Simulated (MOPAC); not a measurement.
**CSeO (carbonyl selenide): PM3**

Aim: the adiabatic ionisation energy of CSeO (carbonyl selenide) at PM3, from 2 runs. 

Program for the calculation: MOPAC 23.2.5.

1 further run of the same task is left out (set aside as unsound or not needed).

**What was measured.**

From NIST CCCBDB, for the gas: dipole moment 0.75 D.

The runs below are set against these values where they give the same quantity.

### 1 The structure to begin with

CSeO: 3 atoms, total charge 0, spin state singlet. SMILES: `O=C=[Se]`. All atoms were displaced at random from a relaxed shape. The run starts from this shape.

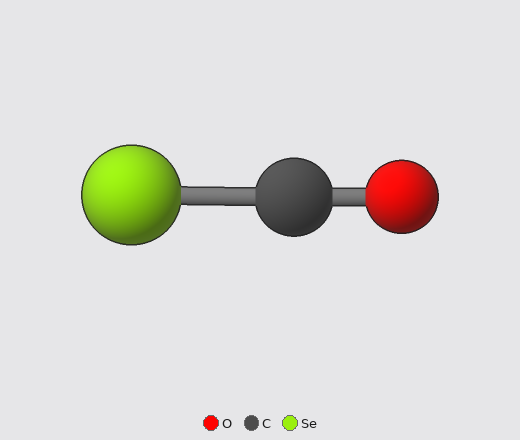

The structure, seen from a chosen angle (oxygen red, carbon dark grey, selenium green).

### 2 A geometry optimisation at PM3

Contents of cose.mop:

```
PM3 MULLIK CYCLES=300 GNORM=0.01 BONDS DISP THREADS=1 AUX(PRECISION=6)
PM3 optimise
O=C=[Se]
O     -0.823784 1     0.984147 1    -0.334756 1
C     -0.124284 1     0.137080 1    -0.051704 1
Se     0.928394 1    -1.131534 1     0.403820 1
```

On the command line:

```sh
mopac cose.mop
```

cose.out:

```text
MOPAC v23.2.5
PM3 CALCULATION RESULTS

 *  PM3        - The PM3 Hamiltonian to be used
 *  THREADS=1  - MULTI-THREADING NOT USED
 *  CYCLES=    - DO A MAXIMUM OF 300 STEPS
 *  GNORM      - EXIT WHEN GRADIENT NORM DROPS BELOW 0.010
 *  AUX        - OUTPUT AUXILIARY INFORMATION
 *  DISP       - PRINT DISPERSION AND HYDROGEN BOND ENERGIES
 *  BONDS      - FINAL BOND-ORDER MATRIX TO BE PRINTED
 *  MULLIK     - THE MULLIKEN ANALYSIS TO BE PERFORMED
PM3 MULLIK CYCLES=300 GNORM=0.01 BONDS DISP THREADS=1 AUX(PRECISION=6)
 PM3 optimise
 O=C=[Se]
   ATOM   CHEMICAL          X               Y               Z
  NUMBER   SYMBOL      (ANGSTROMS)     (ANGSTROMS)     (ANGSTROMS)

     1       O         -0.82378400  *   0.98414700  *  -0.33475600  *
     2       C         -0.12428400  *   0.13708000  *  -0.05170400  *
     3      Se          0.92839400  *  -1.13153400  *   0.40382000  *

          CARTESIAN COORDINATES

    NO.       ATOM           X           Y           Z

     1         O         -0.8238      0.9841     -0.3348
     2         C         -0.1243      0.1371     -0.0517
     3        Se          0.9284     -1.1315      0.4038

           Empirical Formula: C O Se  =     3 atoms

      MOLECULAR POINT GROUP   :   C2v

      RHF CALCULATION, NO. OF DOUBLY OCCUPIED LEVELS = 8

          Geometry optimization using EF

          DIAGONAL MATRIX USED AS START HESSIAN

 CYCLE:     1 TIME:   0.000 TIME LEFT:  2.00D  GRAD.:    99.583 HEAT: -16.94592
 CYCLE:     2 TIME:   0.008 TIME LEFT:  2.00D  GRAD.:    29.035 HEAT: -17.78105
 CYCLE:     3 TIME:   0.000 TIME LEFT:  2.00D  GRAD.:    11.176 HEAT: -18.11354
 CYCLE:     4 TIME:   0.000 TIME LEFT:  2.00D  GRAD.:     2.714 HEAT: -18.22574
 CYCLE:     5 TIME:   0.000 TIME LEFT:  2.00D  GRAD.:     0.184 HEAT: -18.22746
 CYCLE:     6 TIME:   0.000 TIME LEFT:  2.00D  GRAD.:     0.195 HEAT: -18.22743
 CYCLE:     7 TIME:   0.000 TIME LEFT:  2.00D  GRAD.:     0.152 HEAT: -18.22746
 CYCLE:     8 TIME:   0.000 TIME LEFT:  2.00D  GRAD.:     1.128 HEAT: -18.22561
 CYCLE:     9 TIME:   0.008 TIME LEFT:  2.00D  GRAD.:     0.128 HEAT: -18.22749
 CYCLE:    10 TIME:   0.000 TIME LEFT:  2.00D  GRAD.:     0.120 HEAT: -18.22745
 CYCLE:    11 TIME:   0.000 TIME LEFT:  2.00D  GRAD.:     0.110 HEAT: -18.22746
 CYCLE:    12 TIME:   0.000 TIME LEFT:  2.00D  GRAD.:     0.106 HEAT: -18.22747
 CYCLE:    13 TIME:   0.000 TIME LEFT:  2.00D  GRAD.:     0.112 HEAT: -18.22747
 CYCLE:    14 TIME:   0.000 TIME LEFT:  2.00D  GRAD.:     0.110 HEAT: -18.22747
 CYCLE:    15 TIME:   0.000 TIME LEFT:  2.00D  GRAD.:     0.141 HEAT: -18.22742
 CYCLE:    16 TIME:   0.000 TIME LEFT:  2.00D  GRAD.:     0.117 HEAT: -18.22747
 CYCLE:    17 TIME:   0.008 TIME LEFT:  2.00D  GRAD.:     0.262 HEAT: -18.22734
 CYCLE:    18 TIME:   0.000 TIME LEFT:  2.00D  GRAD.:     0.126 HEAT: -18.22747
 CYCLE:    19 TIME:   0.000 TIME LEFT:  2.00D  GRAD.:     0.114 HEAT: -18.22745
 CYCLE:    20 TIME:   0.000 TIME LEFT:  2.00D  GRAD.:     0.113 HEAT: -18.22746
 CYCLE:    21 TIME:   0.000 TIME LEFT:  2.00D  GRAD.:     0.105 HEAT: -18.22747
 CYCLE:    22 TIME:   0.000 TIME LEFT:  2.00D  GRAD.:     0.107 HEAT: -18.22747
 CYCLE:    23 TIME:   0.000 TIME LEFT:  2.00D  GRAD.:     0.105 HEAT: -18.22747
 CYCLE:    24 TIME:   0.000 TIME LEFT:  2.00D  GRAD.:     0.106 HEAT: -18.22747
 CYCLE:    25 TIME:   0.000 TIME LEFT:  2.00D  GRAD.:     0.110 HEAT: -18.22746
 CYCLE:    26 TIME:   0.008 TIME LEFT:  2.00D  GRAD.:     0.266 HEAT: -18.22733

 HEAT OF FORMATION IS ESSENTIALLY STATIONARY

 -------------------------------------------------------------------------------
 PM3 MULLIK CYCLES=300 GNORM=0.01 BONDS DISP THREADS=1 AUX(PRECISION=6)
 PM3 optimise
 O=C=[Se]

     GEOMETRY OPTIMISED USING EIGENVECTOR FOLLOWING (EF).
     SCF FIELD WAS ACHIEVED

                              PM3 CALCULATION

          FINAL HEAT OF FORMATION =        -18.22733 KCAL/MOL =     -76.26316 KJ/MOL

          TOTAL ENERGY            =     -13985.88171 KCAL/MOL = ELECTRONIC ENERGY + CORE-CORE REPULSION
          ENERGY OF ATOMS         =      13967.65437 KCAL/MOL
                              SUM =        -18.22733 KCAL/MOL
          DISPERSION ENERGY       =          0.00000 KCAL/MOL
                              SUM =        -18.22733 KCAL/MOL = FINAL HEAT OF FORMATION

          TOTAL ENERGY            =       -606.48523 EV
          ELECTRONIC ENERGY       =      -1158.87549 EV
          CORE-CORE REPULSION     =        552.39026 EV
          COSMO AREA              =         85.61 SQUARE ANGSTROMS
          COSMO VOLUME            =         68.99 CUBIC ANGSTROMS

          GRADIENT NORM           =          0.26609          =       0.15363 PER ATOM
          IONIZATION POTENTIAL    =         10.178276 EV
          HOMO LUMO ENERGIES (EV) =        -10.178 -1.957
          NO. OF FILLED LEVELS    =          8
          MOLECULAR WEIGHT        =        106.9704         POINT GROUP:  C*v

          MOLECULAR DIMENSIONS (Angstroms)

            Atom       Atom       Distance
           Se     3    O     1     2.80451
            C     2    O     1     0.00133
           Se     3    O     1     0.00000

          SCF CALCULATIONS        =         30

          WALL-CLOCK TIME         =      0.039 SECONDS
          COMPUTATION TIME        =      0.035 SECONDS

   ATOM   CHEMICAL          X               Y               Z
  NUMBER   SYMBOL      (ANGSTROMS)     (ANGSTROMS)     (ANGSTROMS)

     1       O         -0.81330413  *   0.97049552  *  -0.33514238  *
     2       C         -0.09940564  *   0.10904084  *  -0.03158340  *
     3      Se          0.91397355  *  -1.11445310  *   0.39614651  *

                             CARTESIAN COORDINATES

   1    O       -0.813304129     0.970495517    -0.335142381
   2    C       -0.099405644     0.109040841    -0.031583403
   3   Se        0.913973547    -1.114453101     0.396146506

           Empirical Formula: C O Se  =     3 atoms

      MOLECULAR POINT GROUP   :   C*v

                  EIGENVALUES
 -40.32352 -25.61686 -19.38779 -17.36452 -17.36452 -13.19458 -10.17828 -10.17828
  -1.95685  -0.91388  -0.91388   4.67863

              NET ATOMIC CHARGES AND DIPOLE CONTRIBUTIONS

  ATOM NO.   TYPE          CHARGE      No. of ELECS.   s-Pop       p-Pop
    1          O          -0.099346        6.0993     1.83146     4.26788
    2          C           0.118727        3.8813     1.33311     2.54816
    3         Se          -0.019382        6.0194     1.92147     4.09791
 DIPOLE           X         Y         Z       TOTAL
 POINT-CHG.     0.246    -0.297     0.105     0.400
 HYBRID        -0.931     1.124    -0.393     1.512
 SUM           -0.685     0.827    -0.288     1.112

          ATOMIC ORBITAL ELECTRON POPULATIONS

     Atom    s        px        py        pz
    1  O   1.83146   1.41096   1.36699   1.48993
    2  C   1.33311   0.85927   0.89651   0.79238
    3 Se   1.92147   1.31771   1.13571   1.64450

          BONDING CONTRIBUTION OF EACH M.O.

  1.1522  1.2012  0.9589  1.4816  1.4816  0.3346  0.7005  0.7005 -1.6885 -2.1821
 -2.1821 -1.9585

            (VALENCIES)   BOND ORDERS

     1  O     (2.481)     2  C 2.187     3 Se 0.294

     2  C     (3.711)     1  O 2.187     3 Se 1.524

     3 Se     (1.819)     2  C 1.524     1  O 0.294

           MULLIKEN POPULATION ANALYSIS

        MULLIKEN POPULATIONS AND CHARGES

      NO.  ATOM   POPULATION      CHARGE
        1    O     6.124781     -0.124781
        2    C     3.993691      0.006309
        3   Se     5.881528      0.118472

 *                    *
 * JOB ENDED NORMALLY *
 *                    *

 TOTAL JOB TIME:             0.04 SECONDS

 == MOPAC DONE ==
```

It took 0.06 s on 1 thread of Arm Neoverse N1, shared host.

Steps, from the record of the run:

| step | energy from the first frame kept (eV) | largest force (eV/Å) |
| --- | --- | --- |
| 0 | 0.0000 | 3.3407 |
| 2 | -0.0506 | 0.3732 |
| 4 | -0.0556 | 0.0060 |
| 6 | -0.0556 | 0.0047 |
| 8 | -0.0556 | 0.0042 |
| 10 | -0.0556 | 0.0034 |
| 12 | -0.0556 | 0.0036 |
| 14 | -0.0556 | 0.0043 |
| 16 | -0.0556 | 0.0090 |
| 18 | -0.0556 | 0.0034 |
| 20 | -0.0556 | 0.0034 |
| 22 | -0.0556 | 0.0034 |
| 24 | -0.0556 | 0.0034 |
| 25 | -0.0556 | 0.0091 |

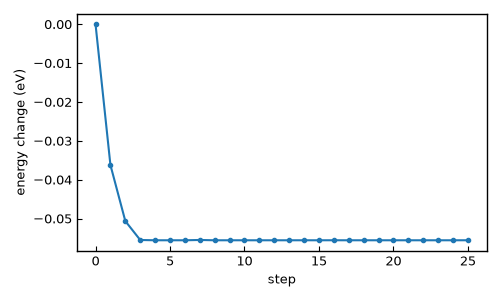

Energy along the run.

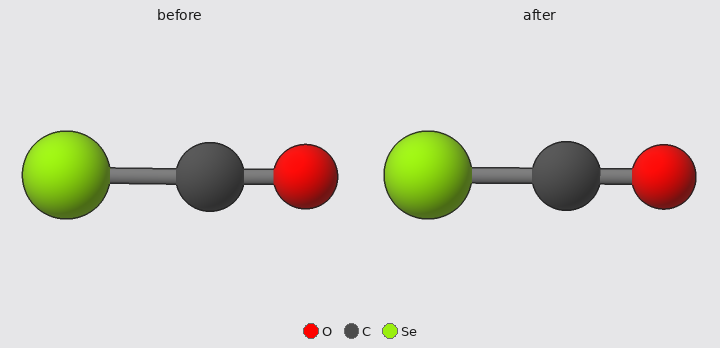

Before and after, at one scale.

After the run. Bond lengths: O1–C2 1.159 Å, C2–Se3 1.645 Å. Angles: O1–C2–Se3 179.9°.

### 3 The doublet cation: a geometry optimisation at PM3

Contents of cose.mop:

```
PM3 CHARGE=1 UHF CYCLES=300 DISP GNORM=0.05 DOUBLET AUX(PRECISION=9) THREADS=1
optimise of COSe

O     -0.813304 1     0.970496 1    -0.335142 1
C     -0.099406 1     0.109041 1    -0.031583 1
Se     0.913974 1    -1.114453 1     0.396147 1
```

On the command line:

```sh
mopac cose.mop
```

cose.out:

```text
MOPAC v23.2.5
PM3 CALCULATION RESULTS
[...]
 *  GNORM      - EXIT WHEN GRADIENT NORM DROPS BELOW 0.050
[...]
           Empirical Formula: C O Se  =     3 atoms
      MOLECULAR POINT GROUP   :   C*v
[...]
 CYCLE:     1 TIME:   0.000 TIME LEFT:  2.00D  GRAD.:   129.301 HEAT:  209.8311
[...]
 CYCLE:    42 TIME:   0.000 TIME LEFT:  2.00D  GRAD.:     0.116 HEAT:  203.5960
[...]
     SCF FIELD WAS ACHIEVED
[...]
                              SUM =        203.59599 KCAL/MOL = FINAL HEAT OF FORMATION
          TOTAL ENERGY            =       -596.86606 EV
          ELECTRONIC ENERGY       =      -1135.57931 EV
          CORE-CORE REPULSION     =        538.71325 EV
          COSMO AREA              =         87.88 SQUARE ANGSTROMS
          COSMO VOLUME            =         71.15 CUBIC ANGSTROMS
          GRADIENT NORM           =          0.11551          =       0.06669 PER ATOM
          IONIZATION POTENTIAL    =         15.602631 EV
          ALPHA SOMO LUMO (EV)    =        -16.696 -8.972
          BETA  SOMO LUMO (EV)    =        -15.603 -9.193
          NO. OF ALPHA ELECTRONS  =          8
          NO. OF BETA  ELECTRONS  =          7
          MOLECULAR WEIGHT        =        106.9704         POINT GROUP:  C*v
[...]
                             CARTESIAN COORDINATES
   1    O       -0.864491756     1.032414725    -0.356178556
   2    C       -0.168672366     0.192403581    -0.062102106
   3   Se        0.964030907    -1.174838147     0.417519448
           Empirical Formula: C O Se  =     3 atoms
      MOLECULAR POINT GROUP   :   C*v
[...]
              NET ATOMIC CHARGES AND DIPOLE CONTRIBUTIONS
  ATOM NO.   TYPE          CHARGE      No. of ELECS.   s-Pop       p-Pop
    1          O           0.152224        5.8478     1.81256     4.03522
    2          C           0.243169        3.7568     1.37899     2.37784
    3         Se           0.604607        5.3954     1.95764     3.43775
 DIPOLE           X         Y         Z       TOTAL
 POINT-CHG.    -0.735     0.888    -0.311     1.194
 HYBRID        -0.657     0.793    -0.278     1.067
 SUM           -1.392     1.681    -0.590     2.261
[...]
                    (S**2)  =    0.778742
[...]
 * JOB ENDED NORMALLY *
[...]
```

Wall time 0.08 s (1 thread of Arm Neoverse N1, shared host).

The path in brief:

| step | energy from the first frame kept (eV) | largest force (eV/Å) |
| --- | --- | --- |
| 0 | 0.0000 | 4.5773 |
| 2 | -0.1979 | 1.3948 |
| 4 | -0.2702 | 0.0144 |
| 6 | -0.2703 | 0.0795 |
| 8 | -0.2704 | 0.0247 |
| 10 | -0.2704 | 0.0054 |
| 12 | -0.2704 | 0.0037 |
| 14 | -0.2704 | 0.0044 |
| 16 | -0.2704 | 0.0038 |
| 18 | -0.2704 | 0.0043 |
| 20 | -0.2704 | 0.0039 |
| 22 | -0.2704 | 0.0038 |
| 24 | -0.2704 | 0.0045 |
| 26 | -0.2704 | 0.0037 |
| 28 | -0.2704 | 0.0037 |
| 30 | -0.2704 | 0.0056 |
| 32 | -0.2704 | 0.0038 |
| 34 | -0.2704 | 0.0037 |
| 36 | -0.2704 | 0.0037 |
| 38 | -0.2704 | 0.0037 |
| 40 | -0.2704 | 0.0043 |
| 41 | -0.2704 | 0.0037 |

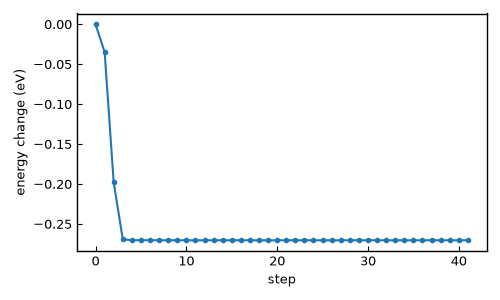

Energy along the run.

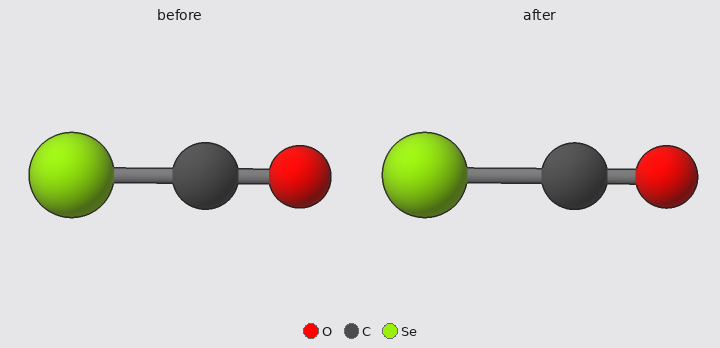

Before and after, at one scale.

After the run. Bond lengths: O1–C2 1.130 Å, C2–Se3 1.839 Å. Angles: O1–C2–Se3 180.0°.

### 4 Outcome

At PM3:

| quantity | value |
| --- | --- |
| run 1, PM3: total energy at the end | -22.28792 Eh |
| run 1, PM3: dipole moment | 1.11 D |
| run 1, PM3: HOMO energy | -10.18 eV |
| run 1, PM3: LUMO energy | -1.96 eV |
| run 1, PM3: HOMO–LUMO gap | 8.22 eV |
| run 1, PM3: heat of formation | -18.2 kcal/mol |
| doublet cation: total energy at the end | -21.93442 Eh |
| doublet cation: HOMO energy (over α and β) | -15.60 eV |
| doublet cation: LUMO energy (over α and β) | -9.19 eV |
| doublet cation: heat of formation | 203.6 kcal/mol |
| doublet cation: ⟨S²⟩ | 0.779 |
| adiabatic ionisation energy (to the doublet cation, no zero-point term) | 9.619 eV |

What this shows: The adiabatic ionisation energy (to the doublet cation, no zero-point term) is 9.62 eV (222 kcal/mol). The optimisation (run 1, PM3) took 25 steps and changed the energy by -0.056 eV. Experiment gives 0.75 D for the dipole moment (NIST CCCBDB), so the computed value is 0.36 D (48 %) too high. The optimisation (doublet cation) took 41 steps and changed the energy by -0.270 eV.
